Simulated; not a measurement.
Single-point calculation of TaC$_{47}$ (part 1 of 2)

TaC$_{47}$ (defect cell, 48 atoms in the cell), computed with DFT PBE, scalar-relativistic, plane waves, PAW, spin-polarised.

The structure derives from an entry of the Crystallography Open Database.

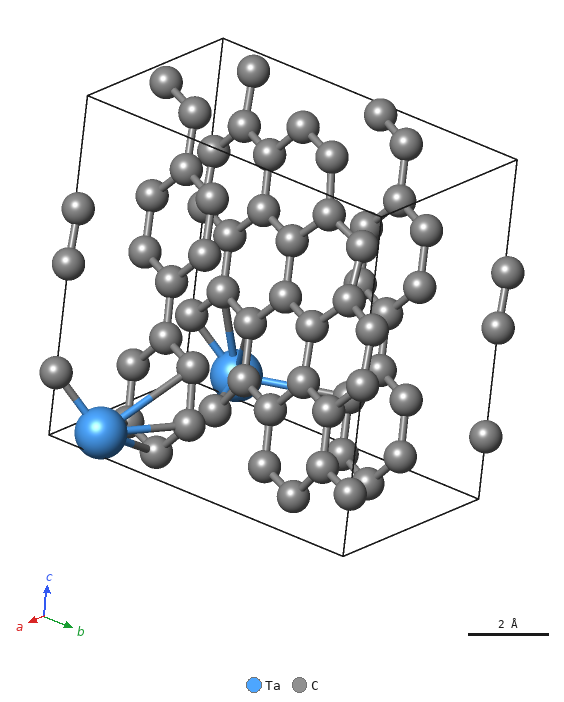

The structure (ball-and-stick view of the cell of the calculation, seen slightly off an axis). An atom can appear more than once, as a periodic image.

### The input
```yaml
crystal:
  lattice:
    - [3.705, -2.139083, -6.79]
    - [3.705, -2.139083, 6.79]
    - [-7.41, -4.278165, 0.0]
  atoms:
    - { symbol: Ta, position: [-0.0281333255, 0.1562897568, 0.057136534], spin: 0.2 }
    - { symbol: C, position: [0.5314637337, 0.5154429094, 0.0121449957] }
    - { symbol: C, position: [0.6794765154, 0.6946791781, 0.8431608674] }
    - { symbol: C, position: [0.1992162785, 0.1850012648, 0.8407608961] }
    - { symbol: C, position: [0.3655253878, 0.3484269071, 0.6789334698] }
    - { symbol: C, position: [0.8449535045, 0.8607404223, 0.6774215219] }
    - { symbol: C, position: [0.0304420097, 0.0131895198, 0.513874185] }
    - { symbol: C, position: [0.5241201497, 0.5178889972, 0.5113446888] }
    - { symbol: C, position: [0.6972992562, 0.680318695, 0.3473851874] }
    - { symbol: C, position: [0.2000827759, 0.1774733975, 0.3498170867] }
    - { symbol: C, position: [0.3697579009, 0.3494196194, 0.178838317] }
    - { symbol: C, position: [0.8591119169, 0.8415792932, 0.1821492583] }
    - { symbol: C, position: [0.7143399146, 0.2355433301, -0.0148905062] }
    - { symbol: C, position: [0.2245685298, 0.7284533118, -0.01390195] }
    - { symbol: C, position: [0.3893715916, 0.8948413845, 0.8190428604] }
    - { symbol: C, position: [0.8896699781, 0.3970570492, 0.8186780972] }
    - { symbol: C, position: [0.0592673903, 0.5605289689, 0.6530911338] }
    - { symbol: C, position: [0.5567456991, 0.0611914168, 0.6518719995] }
    - { symbol: C, position: [0.7258375456, 0.2268017302, 0.4863423675] }
    - { symbol: C, position: [0.2260132148, 0.7275562602, 0.4866049989] }
    - { symbol: C, position: [0.3932775381, 0.8930889486, 0.3196976662] }
    - { symbol: C, position: [0.8898294084, 0.3966177554, 0.3210790743] }
    - { symbol: C, position: [0.0569592525, 0.5651363025, 0.1531248897] }
    - { symbol: C, position: [0.555883033, 0.0617689882, 0.1532821352] }
    - { symbol: C, position: [0.2060911862, 0.1975140785, 0.0081527757], spin: 0.2 }
    - { symbol: C, position: [0.6886896637, 0.6862217762, 0.0115808021] }
    - { symbol: C, position: [0.8201057605, 0.8733547209, 0.8371956645], spin: 0.2 }
    - { symbol: C, position: [0.3673193642, 0.3481327005, 0.8434509904] }
    - { symbol: C, position: [0.5246309228, 0.5190471717, 0.6774871055] }
    - { symbol: C, position: [1.0219797642, 0.0206690549, 0.6777822371] }
    - { symbol: C, position: [0.200684054, 0.1790322629, 0.516168098] }
    - { symbol: C, position: [0.6898530582, 0.6848524995, 0.5122418368] }
    - { symbol: C, position: [0.8635370159, 0.8426887093, 0.3481161652] }
    - { symbol: C, position: [0.3625037755, 0.3458683614, 0.3445352339] }
    - { symbol: C, position: [0.5361170043, 0.5155406182, 0.1800990852] }
    - { symbol: C, position: [1.0247724812, 0.0107682832, 0.1916903327], spin: 0.2 }
    - { symbol: C, position: [0.5527002273, 0.0632715037, -0.0141961807] }
    - { symbol: C, position: [0.0569600862, 0.5639506114, -0.0144229357] }
    - { symbol: C, position: [0.2248090458, 0.7277312499, 0.8193788207] }
    - { symbol: C, position: [0.7205048011, 0.2312213081, 0.8179025346] }
    - { symbol: C, position: [0.8920066652, 0.3942855207, 0.6526997007] }
    - { symbol: C, position: [0.390879103, 0.8944243004, 0.6524457036] }
    - { symbol: C, position: [0.5593502441, 0.0596207613, 0.4860334606] }
    - { symbol: C, position: [0.0592336074, 0.5609201561, 0.4869559798] }
    - { symbol: C, position: [0.2264521413, 0.7278451671, 0.3199544736] }
    - { symbol: C, position: [0.7238393695, 0.2279210336, 0.320282646] }
    - { symbol: C, position: [0.884577374, 0.4028590073, 0.1537491197] }
    - { symbol: C, position: [0.3916542215, 0.8942103065, 0.1529130869] }
magnetization:
  spin_polarized: true
basis:
  ecutwfc: 420
  fft_grid_basis: typed
kpoints:
  mp_grid: { grid: [2, 2, 2] }
hamiltonian:
  xc: pbe
  pseudopotentials: { kind: paw }
scf:
  occupations: { method: gaussian, width: 0.05 }
output:
  forces: true
  stress: false
  eigenvalues: true
  bader: true
  write_density: true
  volumetric_format: npy
  populations: true
```

Run as:
```bash
dft run input.yaml --threads 4 --pin off --max-ram 10240MiB --backend cpu --events-out ev --progress --plain --runs-dir out
```

### Log
```
Engine: dft, x86_64-unknown-linux-gnu
Pseudopotentials: kind: paw
Pseudopotential: Ta, paw, valence charge 13, recommended cutoff 420 eV (normal), Ta.paw
Pseudopotential: C, paw, valence charge 4, recommended cutoff 420 eV (normal), C.paw
Functional definition: PBE
  parameter kappa = 0.804
  parameter beta = 0.06672455060314922
  exchange = pbe_x(kappa = kappa, mu = beta*pi^2/3)
  correlation = pbe_c(beta = beta)
Crystal: 48 atoms, lattice volume = 430.502 Å³
Basis set: ecut = 420 eV, 8441 PW (Γ), exchange–correlation on 108×108×120 points (8 copies of the dense FFT grid, shifted against one another)
Bands: 149, of which v1, the nominal top of the filled ones, is band 101 counted from 1 (100 counted from 0)
Symmetry: 1 space group operations
Space group: P1 (ITA 1), of the structure as read, at distance tolerance 7.6e-5 Å
Magnetic group: BNS 1.1 (UNI 1), of the structure as read, at distance tolerance 7.6e-5 Å
k-points: 8
Non-local potential: Ta, projectors of the file, l = 0: 3, l = 1: 2, l = 2: 2, l = 3: 1
Non-local potential: C, projectors of the file, l = 0: 2, l = 1: 2, l = 2: 1
PAW form: soft (Blöchl's): semilocal exchange-correlation on the pseudo side does not see the compensation charge
PAW one-centre angular grid: Ta, 590 points (default); XC on 64 Gauss nodes
PAW one-centre angular grid: C, 110 points (default); XC on 64 Gauss nodes
Initial density: superposition of atomic densities (chi_scale 0.1, normalization cell, long waves kept (reshape's long-wave potential 0.22 eV rms))
Starting moments: Σ|m| = 0.8 μB on 4 of 48 sites
Initial wavefunctions: pseudopotential atomic-orbital guess
Functional: x = pbe(κ = 0.804, μ = 0.2195149727645171), c = pbe(β = 0.06672455060314922)
SCF iter   1: F=—  HF=-21719.650019 eV  |F-HF|=—  |Δ(HF+E_count)|=         —  Δρ=6.43e-2 (↑6.34e-2 ↓6.43e-2)  dr2=6.47e1  dr2_m=3.95e-2  M=0.211 μB ∫|m|=0.240 μB  β_m=0.30  ethr=3.10e-3  ⟨swp⟩=6.2  Hψ=10881  notcnv=0  defer=436
Mixer restart at iter 1: flushing history
preconditioner: auto → Kerker (q_TF=auto, 2.403 Å⁻¹)  [metal: Δε(μ)=0.022 eV  Ē_g=15.514 eV  σ=0.050 eV  W_gap=0.24  n_scr=94 (ndim 8)  ℏωp=24.9 eV  f_vac=0.000  D(μ)=7.29/eV (n_scr^D=44)]
spin=Collinear: Kerker preconditioning applied to the charge; magnetization (m = ρ↑ − ρ↓) channel mixes plain (no charge-response kernel on spin).
SCF iter   2: F=—  HF=-21720.824378 eV  |F-HF|=—  |Δ(HF+E_count)|=    1.17e0  Δρ=4.81e-2 (↑4.72e-2 ↓4.81e-2)  dr2=4.07e1  dr2_m=2.01e-2  M=0.205 μB ∫|m|=0.236 μB  β_m=0.65  ethr=3.10e-3  ⟨swp⟩=2.6  Hψ=4122  notcnv=0  defer=636
SCF iter   3: F=—  HF=-21719.767044 eV  |F-HF|=—  |Δ(HF+E_count)|=    1.06e0  Δρ=8.56e-3 (↑8.56e-3 ↓8.56e-3)  dr2=3.63e0  dr2_m=3.76e-3  M=0.007 μB ∫|m|=0.072 μB  β_m=0.82  ethr=3.10e-3  ⟨swp⟩=3.0  Hψ=4248  notcnv=0  defer=636
SCF iter   4: F=—  HF=-21719.629110 eV  |F-HF|=—  |Δ(HF+E_count)|=   1.38e-1  Δρ=4.07e-3 (↑4.07e-3 ↓4.03e-3)  dr2=5.21e-1  dr2_m=1.38e-4  M=-0.001 μB ∫|m|=0.017 μB  β_m=0.91  ethr=1.81e-3  ⟨swp⟩=2.0  Hψ=3351  notcnv=0  defer=650
SCF iter   5: F=—  HF=-21719.723614 eV  |F-HF|=—  |Δ(HF+E_count)|=   9.45e-2  Δρ=2.23e-3 (↑2.22e-3 ↓2.23e-3)  dr2=1.12e-1  dr2_m=2.53e-5  M=-0.001 μB ∫|m|=0.007 μB  β_m=0.94  ethr=2.59e-4  ⟨swp⟩=2.0  Hψ=3994  notcnv=0  defer=650
preconditioner: auto → Resta (q_TF=auto, 2.403 Å⁻¹)  ε∞=3.7  [insulator: Δε(μ)=0.114 eV  Ē_g=15.160 eV  σ=0.050 eV  W_gap=0.89  n_scr=94 (ndim 8)  ℏωp=24.9 eV  f_vac=0.006  D(μ)=1.50/eV (n_scr^D=0)  ε∞_Penn≈3.7]
spin=Collinear: Resta preconditioning applied to the charge; magnetization (m = ρ↑ − ρ↓) channel mixes plain (no charge-response kernel on spin).
SCF iter   6: F=—  HF=-21719.745212 eV  |F-HF|=—  |Δ(HF+E_count)|=   2.16e-2  Δρ=9.90e-4 (↑9.90e-4 ↓9.84e-4)  dr2=1.90e-2  dr2_m=7.44e-6  M=0.000 μB ∫|m|=0.002 μB  β_m=0.92  ethr=5.58e-5  ⟨swp⟩=2.0  Hψ=4026  notcnv=0  defer=650
SCF iter   7: F=—  HF=-21719.747614 eV  |F-HF|=—  |Δ(HF+E_count)|=   2.40e-3  Δρ=3.41e-4 (↑3.41e-4 ↓3.41e-4)  dr2=2.65e-3  dr2_m=1.75e-7  M=-0.000 μB ∫|m|=0.001 μB  β_m=0.88  ethr=9.46e-6  ⟨swp⟩=2.0  Hψ=3900  notcnv=0  defer=650
SCF iter   8: F=—  HF=-21719.748141 eV  |F-HF|=—  |Δ(HF+E_count)|=   5.27e-4  Δρ=9.03e-5 (↑9.03e-5 ↓8.99e-5)  dr2=2.35e-4  dr2_m=2.61e-7  M=-0.000 μB ∫|m|=0.001 μB  β_m=0.92  ethr=1.32e-6  ⟨swp⟩=2.0  Hψ=3884  notcnv=0  defer=650
SCF iter   9: F=—  HF=-21719.748238 eV  |F-HF|=—  |Δ(HF+E_count)|=   9.71e-5  Δρ=3.02e-5 (↑3.01e-5 ↓3.02e-5)  dr2=2.69e-5  dr2_m=9.63e-9  M=-0.000 μB ∫|m|=0.000 μB  β_m=0.95  ethr=1.17e-7  ⟨swp⟩=2.0  Hψ=3936  notcnv=0  defer=650
SCF iter  10: F=—  HF=-21719.748247 eV  |F-HF|=—  |Δ(HF+E_count)|=   8.54e-6  Δρ=1.62e-5 (↑1.62e-5 ↓1.61e-5)  dr2=8.41e-6  dr2_m=4.32e-10  M=-0.000 μB ∫|m|=0.000 μB  β_m=0.85  ethr=1.34e-8  ⟨swp⟩=2.0  Hψ=3691  notcnv=0  defer=650
SCF iter  11: F=—  HF=-21719.748247 eV  |F-HF|=—  |Δ(HF+E_count)|=   6.34e-8  Δρ=4.32e-6 (↑4.32e-6 ↓4.19e-6)  dr2=4.41e-7  dr2_m=3.83e-10  M=-0.000 μB ∫|m|=0.000 μB  β_m=0.92  ethr=4.18e-9  ⟨swp⟩=2.0  Hψ=3552  notcnv=0  defer=650
SCF iter  12: F=—  HF=-21719.748247 eV  |F-HF|=—  |Δ(HF+E_count)|=   4.16e-7  Δρ=1.45e-6 (↑1.45e-6 ↓1.44e-6)  dr2=6.17e-8  dr2_m=3.39e-11  M=-0.000 μB ∫|m|=0.000 μB  β_m=0.86  ethr=2.20e-10  ⟨swp⟩=2.0  Hψ=3862  notcnv=0  defer=650
SCF iter  13: F=-21719.748247 eV  HF=-21719.748247 eV  |F-HF|=5.75e-10  |Δ(HF+E_count)|=   4.77e-9  Δρ=5.31e-7 (↑5.31e-7 ↓4.98e-7)  dr2=6.51e-9  dr2_m=1.28e-11  M=-0.000 μB ∫|m|=0.000 μB  ethr=3.07e-11  ⟨swp⟩=20.0  Hψ=18484  notcnv=0
SCF 1 converged in 13 iterations: F = -21719.748247 eV  dr2 = 6.51e-9
  greatest PAW one-centre occupation: 1.000 electrons in one spin orbital (limit 2), on the Ta atom at site 0 (counted from 0), in its partial waves of l = 0
```

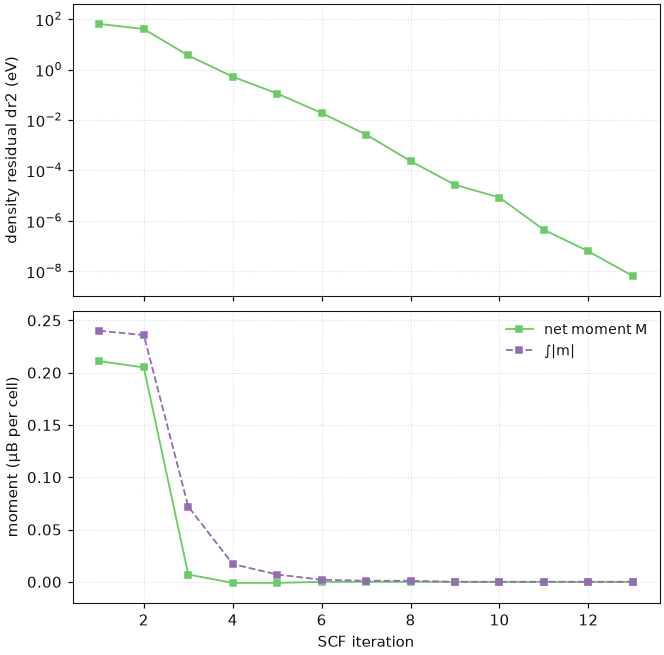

Convergence of the self-consistent field: density residual dr2 and magnetic moment against the SCF iteration. The residual falls at every step. The net moment goes from 0.2 to 0.0 μB per cell, and ∫|m| falls to zero.

```
WARN: the starting moments were not kept: the SCF closed with an absolute magnetisation of 1.1e-5 μB, where they sum to 0.8 μB in size (4 sites). That is at most 0.1 of that sum. Measured as dr2_m measures the in/out step, that magnetisation stands 4.5e-12 eV from none, at or under the dr2_threshold of 1.0e-7 eV: it is no larger than a step whose dr2_m would equal this threshold. The system may hold no moment; this SCF shows only that its start led to no more than that. To try another start: raise the starting moments (crystal.atoms[].spin, magnetization.per_species, magnetization.initial_magnetization, or on a non-collinear deck that types none of these the spinor_matrix: blocks that start its atoms; where the total moment is fixed, keep their sum and leave initial_magnetization as it is; typed ones take the place of any that the run laid by itself, positive ones on a crystal's lanthanoids without a Hubbard term where scf.initial_density.shell_occupations: [] is typed) or, if the notice of its spin-set hold's release reads "site moments contracting" or "site moments show no strong build", lengthen the hold (scf.mixing.spin_hold: { on: { confirm: 4 } }). Each may lead to a state that holds a moment. A second SCF, from the converged charge density, with the starting moments and any scf.initial_density.shell_occupations laid on it anew, would have followed, and was not run: the deck does not ask for one (magnetization.retry_lost_moments is false, the default). To let it run, set magnetization.retry_lost_moments: true and run the deck again, where that key's refused combinations let it; where memory then withholds it, that run's warning says so.
SCF converged after 13 iterations
Magnetization: -0.0000 μB (100.5000 up, 100.5000 down)
Absolute magnetization: 0.0000 μB (∫|ρ↑−ρ↓|, with the PAW one-centre terms)
Spin contamination: 0.0000 ħ² per cell (⟨S²⟩ above its minimum at these occupations)
Per-site moments (μB) at R_I (Å): [(7.407703486627868e-7, 0.7992179771725693), (1.478094066845501e-7, 0.5810837175320803), (1.0015475423742542e-7, 0.5841102859997513), (9.771838022263614e-8, 0.5746818549646903), (1.2087822442294925e-7, 0.5793730586643825), (1.1689879656816008e-7, 0.584513979596495), (1.4528560288540048e-7, 0.5810983114562496), (2.0527362611107112e-7, 0.5849331452318041), (1.1416080608878878e-7, 0.578724099813213), (2.65697885774549e-8, 0.5826694237672746), (1.6987448538160496e-8, 0.5819406742200268), (8.322671266674227e-8, 0.5749111881369425), (-7.685420155651132e-8, 0.5912476539713251), (-2.5666308741504506e-8, 0.5852383349409893), (-1.4513899332159385e-8, 0.5859543781532751), (-1.7319307732306823e-9, 0.5856099881328168), (-1.1336083610341349e-8, 0.5866885969162688), (-2.2177321057121643e-8, 0.5863559026818836), (-2.5734430647806042e-8, 0.5853967061972549), (-2.6041153925805778e-8, 0.5854057413012197), (-1.645810849903984e-8, 0.5864873185929652), (-3.743209241027946e-10, 0.5873648191922468), (-1.3031339753096967e-8, 0.5878481824404308), (-9.301623667257733e-9, 0.5849439318054489), (-2.6242076183430373e-7, 0.5746818549646903), (-2.344108784664892e-7, 0.5810837175320803), (-2.641893297024364e-7, 0.5841102859997513), (-1.753952687165696e-7, 0.5793730586643825), (-2.2585241531130623e-7, 0.5849331452318041), (-2.389138194440488e-7, 0.5810983114562496), (-2.0639372706471324e-7, 0.5824510842163003), (-2.2940589652180226e-7, 0.5854085006305245), (-1.7700422789080172e-7, 0.578724099813213), (-1.8444166564389733e-7, 0.5894884232968849), (-1.970687404182429e-7, 0.5830707488778558), (-2.3426980401524087e-7, 0.5749111881369425), (-3.846783061267408e-8, 0.5872048492111325), (-1.0405780379008878e-8, 0.5852383349409893), (-8.600986896947835e-9, 0.5859543781532751), (-2.350703562486625e-8, 0.5877956095240152), (-7.967147585202791e-9, 0.5856099881328168), (1.605096708396499e-8, 0.5854057413012197), (-2.5275076347046244e-8, 0.5863559026818836), (-2.9444302610950425e-8, 0.5866885969162688), (-2.460935055593827e-8, 0.5864873185929652), (8.714964412770843e-10, 0.5853967061972549), (3.6117672269625288e-9, 0.5923389739691127), (-9.722503154719856e-9, 0.5849439318054489)]
Free energy (F): -21719.748247 eV
Harris-Foulkes:  -21719.748247 eV  (|F-HF|=5.75e-10)
Internal energy: -21719.745091 eV  (E = F + TS)
E sigma→0 (E₀):  -21719.746669 eV
Entropy (-TS):   -0.003156 eV (-0.066 meV/atom)
Fermi energy:    7.782334 eV
--- Per-component energies (eV) ---
  E_band       = -547.022080
  E_kinetic    = 4652.323909
  E_local      = -8224.310604  (includes V_loc(G=0)·N_el)
  E_nonlocal   = 1301.791246
  E_hartree    = 2579.916127
  E_xc         = -2478.357339
  E_vxc        = -3002.640041  (∫ρ·V_xc dr)
  E_paw        = -13066.967820  (= ΣΔE_a)
  E_vpaw       = -434.019378  (= ΣTr[D̂ρ^β])
  E_aug_tail   = 0.000493  (compensation charges beyond the density's cutoff)
  E_ewald      = -6484.141103
  E_smearing   = -0.003156  (= −TS)
  E_closure    = -0.000000  (closes the sum)
  Σ components = -21719.748247   (vs F -21719.748247, Δ=0.00e0)
```

Timing: the run behind this (48 atoms in its input) needed 4 min on 4 threads of Intel Xeon Platinum 8488C (Sapphire Rapids), with a peak memory of 2.1 GiB. The host was shared with other jobs. The program was a development build.
